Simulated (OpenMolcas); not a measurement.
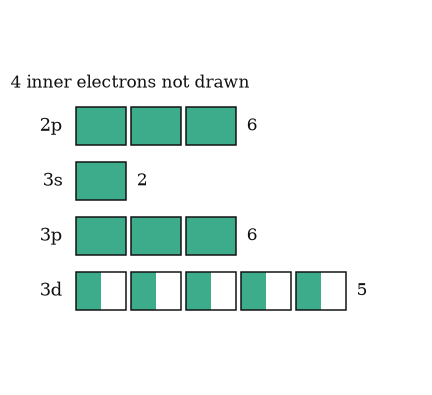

Fig. 1: The outer shells of the leading configuration of the lowest level: a box for each of the 2l + 1 orbitals, shaded by the share of the shell that is filled, with the electron count at the right.

# Run report: Fe³⁺, multiconfigurational calculation (part 1 of 2)

Fe³⁺, among 8 point charges of −1.5 e at 1.82 Å, cube (Oh), whose field is part of the energies. Computed at this level: state-averaged CASSCF, active space 5 electrons in the shell 3d, basis ANO-RCC-VTZP, DKH2 scalar Hamiltonian, spin-orbit coupling by RASSI with atomic mean-field integrals (OpenMolcas).

The input:
```
&GATEWAY
Coord
1

Fe 0.0 0.0 0.0
Basis=ANO-RCC-VTZP
Group=XYZ
NoMove
AngMom=0.0 0.0 0.0
AMFI
XField
4 Angstrom 0
1.050777 1.050777 1.050777 -1.500000
1.050777 1.050777 -1.050777 -1.500000
1.050777 -1.050777 1.050777 -1.500000
1.050777 -1.050777 -1.050777 -1.500000
&SEWARD
&RASSCF
FileOrb=start.orb
Symmetry=1
Spin=6
nActEl=5 0 0
Inactive=3 6
Ras2=5 0
CIRoot=1 1 1
SDav=1
CIMx=300
Iter=120 100
PrWF=0.3
OrbListing=Nothing
MaxOrb=0
SupSym
1
15 4 5 6 7 8 12 13 14 15 16 17 18 19 20 21
0
>>> COPY $Project.JobIph JOB001
&RASSCF
FileOrb=start.orb
Symmetry=1
Spin=4
nActEl=5 0 0
Inactive=3 6
Ras2=5 0
CIRoot=24 24 1
SDav=24
CIMx=300
Iter=120 100
PrWF=0.3
OrbListing=Nothing
MaxOrb=0
SupSym
1
15 4 5 6 7 8 12 13 14 15 16 17 18 19 20 21
0
>>> COPY $Project.JobIph JOB002
&RASSCF
FileOrb=start.orb
Symmetry=1
Spin=2
nActEl=5 0 0
Inactive=3 6
Ras2=5 0
CIRoot=75 75 1
SDav=75
CIMx=300
Iter=120 100
PrWF=0.3
OrbListing=Nothing
MaxOrb=0
SupSym
1
15 4 5 6 7 8 12 13 14 15 16 17 18 19 20 21
0
>>> COPY $Project.JobIph JOB003
&RASSI
NrOfJobIphs=3 1 24 75
1
1 2 3 4 5 6 7 8 9 10 11 12 13 14 15 16 17 18 19 20 21 22 23 24
1 2 3 4 5 6 7 8 9 10 11 12 13 14 15 16 17 18 19 20 21 22 23 24 25 26 27
28 29 30 31 32 33 34 35 36 37 38 39 40 41 42 43 44 45 46 47 48 49 50 51
52 53 54 55 56 57 58 59 60 61 62 63 64 65 66 67 68 69 70 71 72 73 74 75
IphNames
JOB001
JOB002
JOB003
EJob
SpinOrbit
DIPRint=1.0
SOCoupling=1000.0
Subsets=2
Property=9
'ANGMOM' 1 'ANGMOM' 2 'ANGMOM' 3 'MLTPL  1' 1 'MLTPL  1' 2 'MLTPL  1' 3
'AMFI' 1 'AMFI' 2 'AMFI' 3
SOProperty=3
'ANGMOM' 1 'ANGMOM' 2 'ANGMOM' 3
```

The file start.orb holds starting orbitals from an earlier step. A driver script formed the levels outside the program, from RASSI's spin-orbit matrix and the active-space energies, averaged over the components of each term or state.

Hardware: 1 thread of Arm Neoverse V1, 24 GiB of memory available, shared host.

Command:
```bash
OMP_NUM_THREADS=1 MOLCAS_MEM=1689 MOLCAS_PROJECT=a pymolcas a.inp > a.log  # once for each step of the input, in one work folder
```

Log (extracts):
```
--- SEWARD ---
Basis set label: FE.ANO-RCC...6S5P3D2F1G.

      Electronic valence basis set:
      ------------------
      Associated Effective Charge  26.000000 au
      Associated Actual Charge     26.000000 au
      Nuclear Model: Point charge

      Shell  nPrim  nBasis  Cartesian Spherical Contaminant
         s      21       6        X
         p      15       5        X
         d      10       3                 X
         f       6       2                 X
         g       4       1                 X
                  Relativistic Douglas-Kroll-Hess integrals:
                    - DKH order of Hamiltonian: 2
                    - DKH order of Properties : 0
                  Atomic mean-field integrals
--- RASSCF ---
Wave function specifications:
      -----------------------------

      Number of closed shell electrons          18
      Number of electrons in active shells       5
      Max number of holes in RAS1 space          0
      Max nr of electrons in RAS3 space          0
      Number of inactive orbitals                9
      Number of active orbitals                  5
      Number of secondary orbitals              45
      Spin quantum number                      2.5
      State symmetry                             1
Orbital specifications:
      -----------------------

      Symmetry species                           1   2
                                                ag  au
      Frozen orbitals                            0   0
      Inactive orbitals                          3   6
      Active orbitals                            5   0
      RAS1 orbitals                              0   0
      RAS2 orbitals                              5   0
      RAS3 orbitals                              0   0
      Secondary orbitals                        22  23
      Deleted orbitals                           0   0
      Number of basis functions                 30  29
      Number of CSFs                             1
      Number of root(s) required                 1
      Iter CI   SX   CI       RASSCF       Energy    max ROT     max BLB   max BLB  Level Ln srch  Step   QN
          iter iter root      energy       change     param      element    value   shift minimum  type update
 Nr of preliminary CI iterations:   1
      Total energies have been shifted. Add                -1000.00 au
        1   1   10    1  -279.67952187    0.00E+00  -1.97E-01*   4  10 2 -3.82E-01*  0.00   0.00    SX    NO
        2   1   13    1  -279.91572445   -2.36E-01*  5.24E-02    5  11 2  2.77E-01*  0.00   0.00    SX    NO
        3   1   12    1  -279.94386071   -2.81E-02* -5.08E-02    4  10 2 -1.26E-01*  0.00   0.00    SX    NO
        4   1   13    1  -279.95317562   -9.31E-03*  4.76E-02    5  11 2  8.23E-02*  0.00   0.00    SX    NO
        5   1   12    1  -279.95565538   -2.48E-03* -1.87E-02    6  12 2 -5.08E-02*  0.00   0.58    LS   YES
        6   1   10    1  -279.95846222   -2.81E-03* -1.18E-02    8  21 1  4.41E-03*  0.00   1.07    QN   YES
        7   1   10    1  -279.95850236   -4.01E-05*  1.01E-02    6  19 1 -4.79E-03*  0.00   0.56    SX   YES
        8   1   10    1  -279.95851615   -1.38E-05* -9.48E-03    6  19 1  3.57E-03*  0.00   0.53    SX   YES
        9   1   10    1  -279.95852248   -6.33E-06* -9.27E-03    6  19 1 -2.99E-03*  0.00   0.51    SX   YES
       10   1   10    1  -279.95852480   -2.32E-06* -9.08E-03    6  14 1  2.80E-03*  0.00   0.51    SX   YES
        ...
       26   1   10    1  -279.95854153    4.99E-08* -5.25E-03    6  14 1  2.47E-03*  0.00   0.50    SX   YES
       27   1   10    1  -279.95856818   -2.67E-05* -1.51E-03    6  14 1 -9.84E-04*  0.00   0.71    QN   YES
       28   1    6    1  -279.95857330   -5.12E-06* -7.55E-06    6  12 2  6.80E-06   0.00   1.00    QN   YES
       29   1    3    1  -279.95857330   -1.51E-10  -4.66E-07    6  19 1 -8.56E-07   0.00   1.05    QN   YES
      Convergence after 29 iterations
       30   1    3    1  -279.95857330   -1.14E-12  -4.66E-07    6  19 1 -9.39E-08   0.00   1.05    QN   YES
      Natural orbitals and occupation numbers for root  1
      sym 1:   1.000000   1.000000   1.000000   1.000000   1.000000
::    RASSCF root number  1 Total energy:  -1279.95857330
--- RASSCF ---
Wave function specifications:
      -----------------------------

      Number of closed shell electrons          18
      Number of electrons in active shells       5
      Max number of holes in RAS1 space          0
      Max nr of electrons in RAS3 space          0
      Number of inactive orbitals                9
      Number of active orbitals                  5
      Number of secondary orbitals              45
      Spin quantum number                      1.5
      State symmetry                             1
Orbital specifications:
      -----------------------

      Symmetry species                           1   2
                                                ag  au
      Frozen orbitals                            0   0
      Inactive orbitals                          3   6
      Active orbitals                            5   0
      RAS1 orbitals                              0   0
      RAS2 orbitals                              5   0
      RAS3 orbitals                              0   0
      Secondary orbitals                        22  23
      Deleted orbitals                           0   0
      Number of basis functions                 30  29
      Number of CSFs                            24
      Number of root(s) required                24
      Iter CI   SX   CI       RASSCF       Energy    max ROT     max BLB   max BLB  Level Ln srch  Step   QN
          iter iter root      energy       change     param      element    value   shift minimum  type update
 Nr of preliminary CI iterations:   1
      Total energies have been shifted. Add                -1000.00 au
        1   1    5    0  -279.74224389    0.00E+00   2.51E-02    6  14 1 -2.16E-02*  0.00   0.00    SX    NO
        2   1   11    0  -279.74312763   -8.84E-04* -1.89E-02    6  10 2 -2.30E-02*  0.00   0.00    SX    NO
        3   1   11    0  -279.74334582   -2.18E-04* -1.59E-02    6  10 2  1.25E-02*  0.00   0.00    SX    NO
        4   1   11    0  -279.74343768   -9.19E-05* -1.31E-02    6  10 2 -9.43E-03*  0.00   0.00    SX    NO
        5   1   11    0  -279.74349912   -6.14E-05*  5.59E-03    6  10 2  6.81E-03*  0.00   0.56    LS   YES
        6   1    9    0  -279.74358795   -8.88E-05* -3.07E-04    8  21 1 -1.84E-04*  0.00   1.02    QN   YES
        7   1    9    0  -279.74358804   -9.17E-08*  7.94E-05    6  10 2  1.19E-04*  0.00   0.70    QN   YES
        8   1    7    0  -279.74358806   -2.50E-08* -3.12E-06    6  10 2 -8.13E-06   0.00   0.98    QN   YES
        9   1    4    0  -279.74358806   -4.96E-11  -1.21E-06    5  18 1  1.36E-06   0.00   0.80    QN   YES
      Convergence after  9 iterations
       10   1    4    0  -279.74358806   -3.41E-12  -1.21E-06    5  13 1 -1.67E-07   0.00   0.80    QN   YES
      Natural orbitals and occupation numbers for root  1
      sym 1:   0.984230   0.828423   1.532822   0.483007   1.171518
      Natural orbitals and occupation numbers for root  2
      sym 1:   0.987376   0.498692   1.516037   0.809474   1.188421
      Natural orbitals and occupation numbers for root  3
      sym 1:   0.343757   0.970504   1.040787   0.986156   1.658796
::    RASSCF root number  1 Total energy:  -1279.79523701
::    RASSCF root number  2 Total energy:  -1279.79523701
::    RASSCF root number  3 Total energy:  -1279.79523701
::    RASSCF root number  4 Total energy:  -1279.78933623
::    RASSCF root number  5 Total energy:  -1279.78933623
::    RASSCF root number  6 Total energy:  -1279.78933623
::    RASSCF root number  7 Total energy:  -1279.78933383
::    RASSCF root number  8 Total energy:  -1279.78895334
::    RASSCF root number  9 Total energy:  -1279.78895334
::    RASSCF root number 10 Total energy:  -1279.75673613
::    RASSCF root number 11 Total energy:  -1279.75673613
::    RASSCF root number 12 Total energy:  -1279.75673613
::    RASSCF root number 13 Total energy:  -1279.74896603
::    RASSCF root number 14 Total energy:  -1279.74896603
::    RASSCF root number 15 Total energy:  -1279.74896603
::    RASSCF root number 16 Total energy:  -1279.74821008
::    RASSCF root number 17 Total energy:  -1279.74821008
::    RASSCF root number 18 Total energy:  -1279.67761181
::    RASSCF root number 19 Total energy:  -1279.67243757
::    RASSCF root number 20 Total energy:  -1279.67243757
::    RASSCF root number 21 Total energy:  -1279.67243757
::    RASSCF root number 22 Total energy:  -1279.67223404
::    RASSCF root number 23 Total energy:  -1279.67223404
::    RASSCF root number 24 Total energy:  -1279.67223404
--- RASSCF ---
Wave function specifications:
      -----------------------------

      Number of closed shell electrons          18
      Number of electrons in active shells       5
      Max number of holes in RAS1 space          0
      Max nr of electrons in RAS3 space          0
      Number of inactive orbitals                9
      Number of active orbitals                  5
      Number of secondary orbitals              45
      Spin quantum number                      0.5
      State symmetry                             1
Orbital specifications:
      -----------------------

      Symmetry species                           1   2
                                                ag  au
      Frozen orbitals                            0   0
      Inactive orbitals                          3   6
      Active orbitals                            5   0
      RAS1 orbitals                              0   0
      RAS2 orbitals                              5   0
      RAS3 orbitals                              0   0
      Secondary orbitals                        22  23
      Deleted orbitals                           0   0
      Number of basis functions                 30  29
      Number of CSFs                            75
      Number of root(s) required                75
      Iter CI   SX   CI       RASSCF       Energy    max ROT     max BLB   max BLB  Level Ln srch  Step   QN
          iter iter root      energy       change     param      element    value   shift minimum  type update
 Nr of preliminary CI iterations:   1
      Total energies have been shifted. Add                -1000.00 au
        1   1    9    0  -279.61540841    0.00E+00   1.38E-02    4  12 1 -1.17E-02*  0.00   0.00    SX    NO
        2   1   12    0  -279.61574299   -3.35E-04*  9.19E-03    6  10 2 -1.39E-02*  0.00   0.00    SX    NO
        3   1   11    0  -279.61582574   -8.28E-05* -6.90E-03    6  10 2  7.68E-03*  0.00   0.00    SX    NO
        4   1   11    0  -279.61586260   -3.69E-05*  5.03E-03    6  10 2 -5.71E-03*  0.00   0.00    SX    NO
        5   1   11    0  -279.61588213   -1.95E-05*  2.07E-03    6  10 2  4.00E-03*  0.00   0.58    LS   YES
        6   1    7    0  -279.61590196   -1.98E-05* -3.05E-05    4  17 1  2.83E-05   0.00   1.01    QN   YES
        7   1    6    0  -279.61590196   -3.15E-09   6.73E-06    4  12 1 -6.47E-06   0.00   0.84    QN   YES
      Convergence after  7 iterations
        8   1    6    0  -279.61590196   -2.31E-10   6.73E-06    6  10 2 -2.57E-06   0.00   0.84    QN   YES
      Natural orbitals and occupation numbers for root  1
      sym 1:   0.462417   0.470653   1.530210   0.991943   1.544778
      Natural orbitals and occupation numbers for root  2
      sym 1:   0.488521   1.523219   0.976646   0.467543   1.544071
      Natural orbitals and occupation numbers for root  3
      sym 1:   0.500390   0.954839   1.564329   0.493213   1.487228
::    RASSCF root number  1 Total energy:  -1279.72498226
::    RASSCF root number  2 Total energy:  -1279.72498226
::    RASSCF root number  3 Total energy:  -1279.72498226
::    RASSCF root number  4 Total energy:  -1279.72122763
::    RASSCF root number  5 Total energy:  -1279.72122763
::    RASSCF root number  6 Total energy:  -1279.72122763
::    RASSCF root number  7 Total energy:  -1279.72099713
::    RASSCF root number  8 Total energy:  -1279.71867443
::    RASSCF root number  9 Total energy:  -1279.71867443
::    RASSCF root number 10 Total energy:  -1279.71867443
::    RASSCF root number 11 Total energy:  -1279.71759600
::    RASSCF root number 12 Total energy:  -1279.71737596
::    RASSCF root number 13 Total energy:  -1279.71737596
::    RASSCF root number 14 Total energy:  -1279.69526441
::    RASSCF root number 15 Total energy:  -1279.69526441
::    RASSCF root number 16 Total energy:  -1279.69526441
::    RASSCF root number 17 Total energy:  -1279.68688382
::    RASSCF root number 18 Total energy:  -1279.68688382
::    RASSCF root number 19 Total energy:  -1279.68054278
::    RASSCF root number 20 Total energy:  -1279.68054278
::    RASSCF root number 21 Total energy:  -1279.68054278
::    RASSCF root number 22 Total energy:  -1279.67522869
::    RASSCF root number 23 Total energy:  -1279.67385552
::    RASSCF root number 24 Total energy:  -1279.67385552
::    RASSCF root number 25 Total energy:  -1279.67385552
::    RASSCF root number 26 Total energy:  -1279.66347518
::    RASSCF root number 27 Total energy:  -1279.66347518
::    RASSCF root number 28 Total energy:  -1279.66347518
::    RASSCF root number 29 Total energy:  -1279.66133476
::    RASSCF root number 30 Total energy:  -1279.66133476
```

(Continued in part 2.) Outcome of the run: converged.

Time and hardware: the OpenMolcas run behind this took 26 s of wall time on one thread of Arm Neoverse V1. The machine was shared, so the time is rough.
